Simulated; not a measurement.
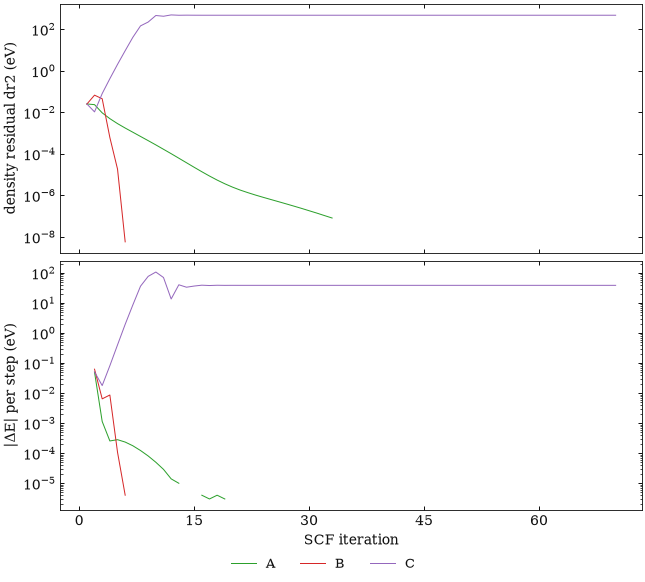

The same cell was run with different SCF settings; each curve is one run.
- system: Ni (Fm-3m, 1 atom in the cell)
- method: DFT, r2SCAN, PAW, plane waves, scalar-relativistic; cutoff 500 eV, 13×13×13 k-mesh, Fermi–Dirac smearing of 0.1 eV, no spin polarisation
All start from atomic densities corrected by a trained network.
Iteration limit: 70.

A: linear mixing, beta 0.2, Kerker
B: Anderson, beta 0.8, backtracking line search
C: linear mixing, beta 1.0, Kerker

How did each run end?

Run B converged in 6 iterations. Run A converged in 33 iterations. Run C stopped unconverged after 70 (the residual grew by about 4 orders of magnitude and ended in a two-step oscillation).

Which is quickest by iteration count?

Run B (Anderson, beta 0.8, backtracking line search), with 6 against 33 for the next.

The converged runs agree in energy within 1 meV per atom.

Cost: 3 timed runs behind this (1 unconverged or failed) lasted 1.2 to 16 s of wall time each, on 2 threads of Arm Neoverse V1. The hosts were shared with other jobs. The program was a development build.
